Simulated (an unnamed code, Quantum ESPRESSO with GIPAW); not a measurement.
# 19F and 71Ga NMR of K3GaF6, calculated

Wanted: NMR shieldings and quadrupolar couplings for each site of K3GaF6.

Program: Quantum ESPRESSO with GIPAW 8.0dev (patched build). Level of theory: DFT, PBEsol, plane-wave PAW (pslibrary 1.0.0 recipes), scalar-relativistic, GIPAW; a patched development version of the program. Results are calculated unless marked as measured.

## Step 1: The structure

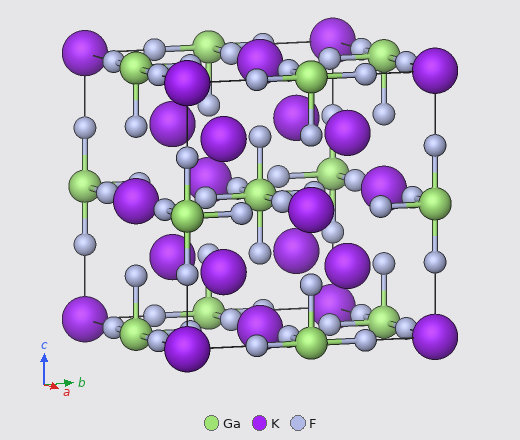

The starting structure, seen slightly off an axis (gallium green, potassium purple, fluorine light blue). This picture shows the conventional cell, with its axes. Some periodic images of atoms are drawn too.

The cell is an entry of the Crystallography Open Database; it need not be the form that is stable at ambient conditions.

This structure had its atoms relaxed beforehand (DFT, PBEsol, plane-wave PAW (pslibrary 1.0.0 recipes), Quantum ESPRESSO with GIPAW), starting from the database entry, since shieldings follow bond lengths closely.

## Step 2: Self-consistent run

The shielding is a linear response of the occupied states, which this run provides. It is converged far beyond what an energy needs, since the response uses the wavefunctions themselves. No empty states are asked for: the response is solved without them. The mesh has a spacing of 0.42 Å⁻¹ at most. The PAW files were made with ld1.x from the pslibrary 1.0.0 recipes, with GIPAW reconstruction switched on (the recipe of F slightly mended, as the packaged one fails to give a sound file).

scf.in

```
&control
  calculation = 'scf'
  prefix = 'x'
  outdir = './tmp/'
  pseudo_dir = './'
/
&system
  ibrav = 0
  nat = 10
  ntyp = 3
  ecutwfc = 70
  ecutrho = 420
  nbnd = 41
/
&electrons
  conv_thr = 1.0d-10
  mixing_beta = 0.7
  electron_maxstep = 100
/
ATOMIC_SPECIES
  Ga 69.723 Ga.pbesol-dn-kjpaw_psl.1.0.0-gipaw.UPF
  K 39.098 K.pbesol-spn-kjpaw_psl.1.0.0-gipaw.UPF
  F 18.998 F.pbesol-n-kjpaw_psl.1.0.0-gipaw.UPF
CELL_PARAMETERS angstrom
  0.00000000 4.33245000 4.33245000
  4.33245000 0.00000000 4.33245000
  4.33245000 4.33245000 0.00000000
ATOMIC_POSITIONS crystal
  Ga 0.50000000 0.50000000 0.50000000
  K -0.00000000 -0.00000000 0.00000000
  K 0.75000000 0.75000000 0.75000000
  K 0.25000000 0.25000000 0.25000000
  F 0.71910493 0.71910493 0.28089507
  F 0.28089507 0.28089507 0.71910493
  F 0.71910493 0.28089507 0.71910493
  F 0.28089507 0.71910493 0.71910493
  F 0.28089507 0.71910493 0.28089507
  F 0.71910493 0.28089507 0.28089507
K_POINTS automatic
  3 3 3 0 0 0
```

On the command line:

```
$ mpirun -np 4 pw.x -nk 4 -in scf.in > scf.out
```

The log of the run:

```text
[...]
as large as its charge; the limit is 4.5
     Functions over the limit replaced by smooth ones with the moment of the charge, as mend_augmentation asks: 1
     This moves results (see INPUT_PW). Waves and levels in the save fit builds from 8.0dev_s219 on
     using ibrav=0 with symmetry is DISCOURAGED, use correct ibrav instead

     bravais-lattice index     =            0
     lattice parameter (alat)  =      11.5784  a.u.
     unit-cell volume          =    1097.5575 (a.u.)^3
     number of atoms/cell      =           10
     number of atomic types    =            3
     number of electrons       =        82.00
     number of Kohn-Sham states=           41
     kinetic-energy cutoff     =      70.0000  Ry
     charge density cutoff     =     420.0000  Ry
     scf convergence threshold =      1.0E-10
     mixing beta               =       0.7000
     number of iterations used =            8  plain     mixing
     Exchange-correlation= SLA-PW-PSX-PSC
                           (   1   4  10   8   0   0   0)
[...]
Ga               13.00    69.72300     Ga( 1.00)
     K                 9.00    39.09800     K ( 1.00)
     F                 7.00    18.99800     F ( 1.00)

     48 Sym. Ops., with inversion, found
[...]
number of k points=     4
[...]
Dense  grid:   159733 G-vectors     FFT dimensions: (  75,  75,  75)

     Smooth grid:    87027 G-vectors     FFT dimensions: (  64,  64,  64)

     Initial potential from superposition of free atoms

     starting charge      81.9416, renormalised to      82.0000
     Starting wfcs are   57 randomized atomic wfcs

     Self-consistent Calculation

     iteration #  1     ecut=    70.00 Ry     beta= 0.70
     Davidson diagonalization with overlap
     ethr =  1.00E-02,  avg # of iterations =  1.8

     total energy              =    -962.06865532 Ry
     estimated scf accuracy    <       1.24489801 Ry

     iteration #  2     ecut=    70.00 Ry     beta= 0.70
     Davidson diagonalization with overlap
     ethr =  1.52E-03,  avg # of iterations =  5.0

     total energy              =    -962.55971201 Ry
     estimated scf accuracy    <       1.52303207 Ry

     iteration #  3     ecut=    70.00 Ry     beta= 0.70
     Davidson diagonalization with overlap
     ethr =  1.52E-03,  avg # of iterations =  3.0

     total energy              =    -962.83586818 Ry
     estimated scf accuracy    <       0.03635337 Ry

[...]
total energy              =    -962.85276565 Ry
[...]
iteration # 16     ecut=    70.00 Ry     beta= 0.70
     Davidson diagonalization with overlap
     ethr =  1.02E-12,  avg # of iterations =  1.0

     total energy              =    -962.85276565 Ry
     estimated scf accuracy    <          3.8E-10 Ry

     iteration # 17     ecut=    70.00 Ry     beta= 0.70
     Davidson diagonalization with overlap
     ethr =  4.62E-13,  avg # of iterations =  5.2

     End of self-consistent calculation
     [one-electron energies left out]

!    total energy              =    -962.85276565 Ry
     total all-electron energy =     -8689.397436 Ry
     estimated scf accuracy    <          1.6E-11 Ry

     The total energy is the sum of the following terms:
     one-electron contribution =    -368.27537622 Ry
     hartree contribution      =     237.13385158 Ry
     xc contribution           =    -128.71802225 Ry
     ewald contribution        =    -367.10572018 Ry
     one-center paw contrib.   =    -335.88749858 Ry

     convergence has been achieved in  17 iterations
[...]
JOB DONE.
```

Run time: 43 s. Hardware: 4 MPI ranks of Arm Neoverse V1, shared host; peak memory 1.2 GiB.

It converged in 17 cycles to an estimated accuracy of 2e-11 Ry, on 4 irreducible k-points.

## Step 3: GIPAW: job nmr

The job finds the current that a weak uniform field induces (applied as a long wave, q_gipaw) and the field that this current makes at each nucleus. On atoms with p or d valence electrons much of the paramagnetic part arises close to the nucleus, where the PAW partial waves rebuild the true states. pawproj makes the reconstruction use the PAW data sets' own projectors.

nmr.in

```
&inputgipaw
  job = 'nmr'
  prefix = 'x'
  tmp_dir = './tmp/'
  restart_mode = 'from_scratch'
  verbosity = 'low'
  q_gipaw = 0.01
  spline_ps = .true.
  conv_threshold = 1.0d-11
  use_nmr_macroscopic_shape = .false.
  pawproj(1) = .true.
  pawproj(2) = .true.
  pawproj(3) = .true.
/
```

On the command line:

```
$ mpirun -np 4 gipaw.x -in nmr.in > nmr.out
```

The log of the run:

```text
[banner, memory and clock lines left out]
[a note of our patched build left out]

     Parallelizing q-star over 1 images

     IMPORTANT: XC functional enforced from input :
     Exchange-correlation= PBESOL
                           (   1   4  10   8   0   0   0)
     Any further DFT definition will be discarded
     Please, verify this is what you really want

     In Ga.pbesol-dn-kjpaw_psl.1.0.0-gipaw.UPF the largest augmentation function (projectors 3 and 5, L = 1) is 7.7 times
     as large as its charge; the limit is 4.5
     Functions over the limit replaced by smooth ones with the moment of the charge, as in the saved run: 1

[...]
projs nearly linearly dependent: l=0  n1,n2= 1, 2  s=  0.99583929
[...]
alpha_pv=     52.5220 eV

     spline_ps is .false., expect some extrapolation errors

     q-space interpolation up to    84.00 Rydberg

     GIPAW job: nmr
     NMR macroscopic correction: no
[...]
Computing the magnetic susceptibility     isolve=0    ethr=  0.1000E-10
     Starting from scratch
     k-point #    1 of     4      pool #  1    cpu time:       2.0
[...]
End of magnetic susceptibility calculation

     f-sum rule (1st term):
           -68.6721         -0.0000         -0.0000
            -0.0000        -68.6721         -0.0000
            -0.0000         -0.0000        -68.6721

     f-sum rule (2nd term):
            -2.5011          0.0000         -0.0000
             0.0000         -2.5011          0.0000
            -0.0000          0.0000         -2.5011

     f-sum rule (should be   -71.1694):
           -71.1731         -0.0000         -0.0000
            -0.0000        -71.1731         -0.0000
            -0.0000         -0.0000        -71.1731

[... susceptibilities left out ...]
     Contributions to the NMR chemical shifts: -------------------------------

     Macroscopic shape contribution in ppm:                    0.00
             0.0000          0.0000          0.0000
             0.0000          0.0000          0.0000
             0.0000          0.0000          0.0000

     Core contribution in ppm:

     Atom  1  Ga  pos: (  0.707107  0.707107  0.707107)  core sigma:        2361.94
     Atom  2  K   pos: (  0.000000  0.000000  0.000000)  core sigma:        1192.38
     Atom  3  K   pos: (  1.060660  1.060660  1.060660)  core sigma:        1192.38
     Atom  4  K   pos: (  0.353553  0.353553  0.353553)  core sigma:        1192.38
     Atom  5  F   pos: (  0.707107  0.707107  1.016968)  core sigma:         305.83
     Atom  6  F   pos: (  0.707107  0.707107  0.397246)  core sigma:         305.83
     Atom  7  F   pos: (  0.707107  1.016968  0.707107)  core sigma:         305.83
     Atom  8  F   pos: (  1.016968  0.707107  0.707107)  core sigma:         305.83
     Atom  9  F   pos: (  0.707107  0.397246  0.707107)  core sigma:         305.83
     Atom 10  F   pos: (  0.397246  0.707107  0.707107)  core sigma:         305.83

     Bare contribution in ppm:

     Atom  1  Ga  pos: (  0.707107  0.707107  0.707107)  bare sigma:        -243.37
[...]
Atom  2  K   pos: (  0.000000  0.000000  0.000000)  bare sigma:         113.62
[...]
Atom  3  K   pos: (  1.060660  1.060660  1.060660)  bare sigma:         126.59
[...]
Atom  4  K   pos: (  0.353553  0.353553  0.353553)  bare sigma:         126.59
[...]
Atom  5  F   pos: (  0.707107  0.707107  1.016968)  bare sigma:          89.00
[...]
Atom  6  F   pos: (  0.707107  0.707107  0.397246)  bare sigma:          89.00
[...]
Atom  7  F   pos: (  0.707107  1.016968  0.707107)  bare sigma:          89.00
[...]
Atom  8  F   pos: (  1.016968  0.707107  0.707107)  bare sigma:          89.00
[...]
Atom  9  F   pos: (  0.707107  0.397246  0.707107)  bare sigma:          89.00
[...]
Atom 10  F   pos: (  0.397246  0.707107  0.707107)  bare sigma:          89.00
[...]
Diamagnetic contribution in ppm:

     Atom  1  Ga  pos: (  0.707107  0.707107  0.707107)  dia sigma:         252.84
[...]
Atom  2  K   pos: (  0.000000  0.000000  0.000000)  dia sigma:          -3.50
[...]
Atom  3  K   pos: (  1.060660  1.060660  1.060660)  dia sigma:          -3.50
[...]
Atom  4  K   pos: (  0.353553  0.353553  0.353553)  dia sigma:          -3.50
[...]
Atom  5  F   pos: (  0.707107  0.707107  1.016968)  dia sigma:          43.00
[...]
Atom  6  F   pos: (  0.707107  0.707107  0.397246)  dia sigma:          43.00
[...]
Atom  7  F   pos: (  0.707107  1.016968  0.707107)  dia sigma:          43.00
[...]
Atom  8  F   pos: (  1.016968  0.707107  0.707107)  dia sigma:          43.00
[...]
Atom  9  F   pos: (  0.707107  0.397246  0.707107)  dia sigma:          43.00
[...]
Atom 10  F   pos: (  0.397246  0.707107  0.707107)  dia sigma:          43.00
[...]
Paramagnetic contribution in ppm:

     Atom  1  Ga  pos: (  0.707107  0.707107  0.707107)  para sigma:       -1748.41
[...]
Atom  2  K   pos: (  0.000000  0.000000  0.000000)  para sigma:        -257.57
[...]
Atom  3  K   pos: (  1.060660  1.060660  1.060660)  para sigma:        -178.69
[...]
Atom  4  K   pos: (  0.353553  0.353553  0.353553)  para sigma:        -178.69
[...]
Atom  5  F   pos: (  0.707107  0.707107  1.016968)  para sigma:         140.79
[...]
Atom  6  F   pos: (  0.707107  0.707107  0.397246)  para sigma:         140.79
[...]
Atom  7  F   pos: (  0.707107  1.016968  0.707107)  para sigma:         140.79
[...]
Atom  8  F   pos: (  1.016968  0.707107  0.707107)  para sigma:         140.79
[...]
Atom  9  F   pos: (  0.707107  0.397246  0.707107)  para sigma:         140.79
[...]
Atom 10  F   pos: (  0.397246  0.707107  0.707107)  para sigma:         140.79
[...]
Paramagnetic US occ-occ contribution in ppm:

     Atom  1  Ga  pos: (  0.707107  0.707107  0.707107)  para_oo sigma:          -6.43
[...]
Atom  2  K   pos: (  0.000000  0.000000  0.000000)  para_oo sigma:          -4.03
[...]
Atom  3  K   pos: (  1.060660  1.060660  1.060660)  para_oo sigma:          -0.52
[...]
Atom  4  K   pos: (  0.353553  0.353553  0.353553)  para_oo sigma:          -0.52
[...]
Atom  5  F   pos: (  0.707107  0.707107  1.016968)  para_oo sigma:           3.34
[...]
Atom  6  F   pos: (  0.707107  0.707107  0.397246)  para_oo sigma:           3.34
[...]
Atom  7  F   pos: (  0.707107  1.016968  0.707107)  para_oo sigma:           3.34
[...]
Atom  8  F   pos: (  1.016968  0.707107  0.707107)  para_oo sigma:           3.34
[...]
Atom  9  F   pos: (  0.707107  0.397246  0.707107)  para_oo sigma:           3.34
[...]
Atom 10  F   pos: (  0.397246  0.707107  0.707107)  para_oo sigma:           3.34
[...]
Paramagnetic US L_R Q_R contribution in ppm:

     Atom  1  Ga  pos: (  0.707107  0.707107  0.707107)  para_lq sigma:        1092.34
[...]
Atom  2  K   pos: (  0.000000  0.000000  0.000000)  para_lq sigma:          96.29
[...]
Atom  3  K   pos: (  1.060660  1.060660  1.060660)  para_lq sigma:         104.67
[...]
Atom  4  K   pos: (  0.353553  0.353553  0.353553)  para_lq sigma:         104.67
[...]
Atom  5  F   pos: (  0.707107  0.707107  1.016968)  para_lq sigma:        -295.83
[...]
Atom  6  F   pos: (  0.707107  0.707107  0.397246)  para_lq sigma:        -295.83
[...]
Atom  7  F   pos: (  0.707107  1.016968  0.707107)  para_lq sigma:        -295.83
[...]
Atom  8  F   pos: (  1.016968  0.707107  0.707107)  para_lq sigma:        -295.83
[...]
Atom  9  F   pos: (  0.707107  0.397246  0.707107)  para_lq sigma:        -295.83
[...]
Atom 10  F   pos: (  0.397246  0.707107  0.707107)  para_lq sigma:        -295.83
[...]
Total NMR chemical shifts in ppm: ---------------------------------------
     (adopting the Simpson convention for anisotropy and asymmetry)-----------

     Atom  1  Ga  pos: (  0.707107  0.707107  0.707107)  Total sigma:        1708.91
          1708.9117          0.0000          0.0000
             0.0000       1708.9117          0.0000
             0.0000          0.0000       1708.9117

     Ga      1    anisotropy:      0.00    eta:    0.0000
[...]
Atom  2  K   pos: (  0.000000  0.000000  0.000000)  Total sigma:        1137.19
          1137.1873          0.0000          0.0000
             0.0000       1137.1873          0.0000
             0.0000          0.0000       1137.1873

     K       2    anisotropy:      0.00    eta:    0.0000
[...]
Atom  3  K   pos: (  1.060660  1.060660  1.060660)  Total sigma:        1240.92
          1240.9206         -0.0000         -0.0000
            -0.0000       1240.9206         -0.0000
            -0.0000         -0.0000       1240.9206

     K       3    anisotropy:      0.00    eta:    0.0000
[...]
Atom  4  K   pos: (  0.353553  0.353553  0.353553)  Total sigma:        1240.92
[... its tensor is left out ...]
     Atom  5  F   pos: (  0.707107  0.707107  1.016968)  Total sigma:         286.11
           246.6477         -0.0000          0.0000
            -0.0000        246.6477          0.0000
            -0.0000          0.0000        365.0438

     F       5    anisotropy:    118.40    eta:    0.0000
[...]
Atom  6  F   pos: (  0.707107  0.707107  0.397246)  Total sigma:         286.11
[... its tensor is left out ...]
     Atom  7  F   pos: (  0.707107  1.016968  0.707107)  Total sigma:         286.11
[... its tensor is left out ...]
     Atom  8  F   pos: (  1.016968  0.707107  0.707107)  Total sigma:         286.11
[... its tensor is left out ...]
     Atom  9  F   pos: (  0.707107  0.397246  0.707107)  Total sigma:         286.11
[... its tensor is left out ...]
     Atom 10  F   pos: (  0.397246  0.707107  0.707107)  Total sigma:         286.11
[... its tensor is left out ...]
```

Run time: 4.9 min. Hardware: 4 MPI ranks; peak memory 0.72 GiB.

The f-sum rule is met to 0.0037 of 71.2 (0.005 %). Converged shieldings require that this miss be small, but a small miss does not prove them. This build smooths some augmentation functions of the files as it reads them, which, it says, moves results; by how much was not measured here.

From the symmetric part of each tensor, with principal values σ11 ≤ σ22 ≤ σ33: σ_iso is their mean, the span is σ33 − σ11 and the skew 3(σ_iso − σ22)/span. (gipaw.x prints an anisotropy in another convention.)

```
site  atom no.  atoms in cell  σ_iso (ppm)  span (ppm)  skew
  Ga         1              1         1709           0     -
K(1)         2              1       1137.2         0.0     -
K(2)         3              2       1240.9         0.0     -
   F         5              6        286.1       118.4  1.00
```

The macroscopic shape term is switched off. For a spherical sample the valence susceptibility of this run would add about 6 ppm to every site, a rough estimate, since the susceptibility converges slowly and lacks part of the PAW terms. Differences within the crystal don't depend on it, but shieldings of different compounds can't be compared to better than a few ppm without it.

Ga, K(1) and K(2) sit on cubic site symmetry, where the tensor must be isotropic. An axis of order three or more runs through F, so two principal values coincide and the skew is ±1. In this run the largest span is that of F (site symmetry 4mm), with principal values 246.6, 246.6 and 365.0 ppm. On F the most shielded direction lies along its short bond to Ga: a field along the bond can't mix the bonding orbital with those across it, so the paramagnetic term is smallest there.

The quadrupolar nuclei (71Ga and 39K) sit on sites where the field gradient vanishes by symmetry, so they have no quadrupolar coupling.

[end of part 1 of 2]

[Banner, clock, file and message-heading lines were taken out of the pw.x and gipaw.x logs.]

[Logs are printed without paths, hosts, clocks, repeated set-up lines and the standing remarks that a program may print on its own settings, such as how far it seeks lower states.]

[Hosts, paths, dates, database ids (printed as entryN), source tags and the programs' standing remarks are cut or masked in the printed files.]

[Where no reference line passes its bar on scatter, no shift is given, so a measured shift of this compound may stand uncompared.]
